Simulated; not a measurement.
```xyz
10
Lattice="-5.3105 -3.0660 0.0000 -5.3105 3.0660 0.0000 -3.5403 0.0000 -5.4164" Properties=species:S:1:pos:R:3 pbc="T T T"
Zr   -3.5889   -0.0278   -0.0639
Zr  -10.6695   -0.0282   -0.6603
Zr  -10.6699   -0.0280   -4.8846
S    -5.1971   -0.7312   -4.1251
S    -7.4868    1.9968   -4.1255
S    -8.7045   -1.3497   -4.1257
S    -8.5424    1.0132   -1.4197
S    -5.5207    0.6748   -1.4196
S    -7.3241   -1.7724   -1.4196
F   -10.6705   -0.0288   -2.7724
```

Computed pressure about 4 GPa in this cell; computed without spin polarisation; PAW files of the earlier set (soft_1).

Theory: DFT LDA+D3(BJ), scalar-relativistic, plane waves, PAW.

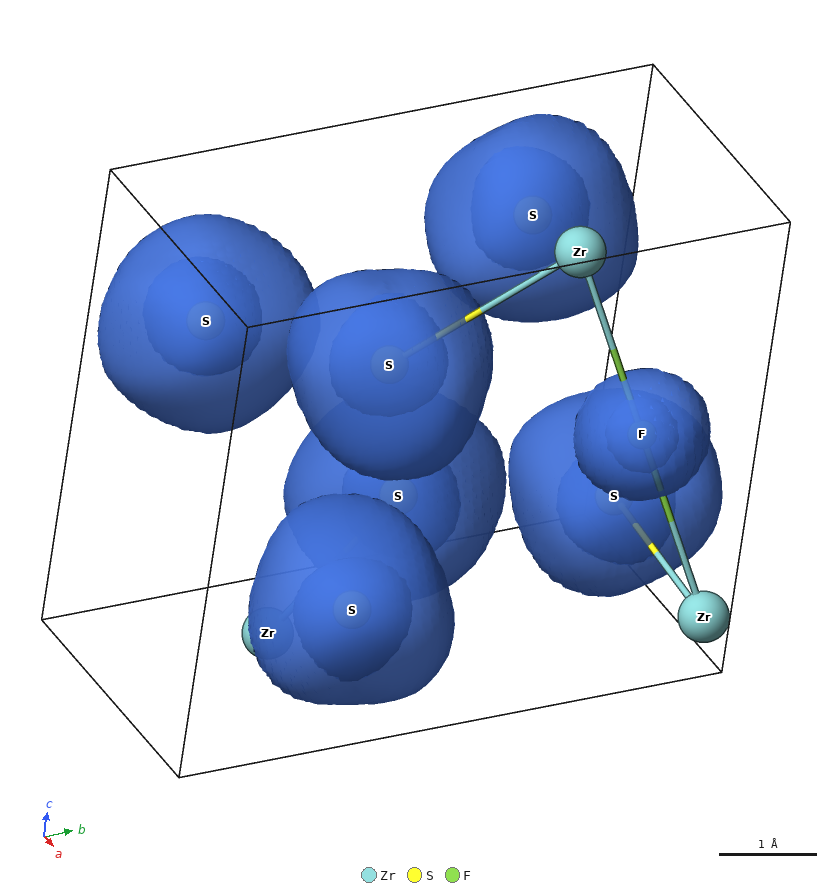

Zr$_{3}$S$_{6}$F (distorted or defective cell). Isosurface of the ELF at 0.75 (blue), seen slightly off an axis. Core shells and regions of very low density are left out. Sticks mark near contacts.

Core electrons are frozen (PAW), and the valence fields are smoothed inside the atomic spheres.

Question: Identify the bonds, lone pairs and shells in this picture.

Answer: The ELF exceeds this value in one region wrapped around F (its valence shell) and six regions wrapped around S (the valence shell of each), counted in one cell of 10 atoms. Any copies at cell faces, edges or corners count once. Along the contacts the grid gives the following. Zr–F (2.11 Å): the ELF peaks at about 0.80 in the valence shell of F, 0.6 Å from its nucleus, and drops to about 0.15 between the two atoms; no localised pair shows between them. Zr–S (2.46 Å): the ELF peaks at about 0.85 in the valence shell of S, 0.8 Å from its nucleus, and is about 0.35 at the midpoint.

Run time: a run of the LDA+D3(BJ) relaxation behind this (10 atoms in its input) took 5.2 min (wall time) on 4 threads of Intel Xeon Platinum 8259CL (Skylake/Cascade Lake), with a peak memory of 1.2 GiB. Command: `dft run input.yaml --threads 4 --pin off --max-ram 8192MiB --backend cpu --events-out ev --progress --plain --runs-dir out`. The host was shared, and the program was a development build.
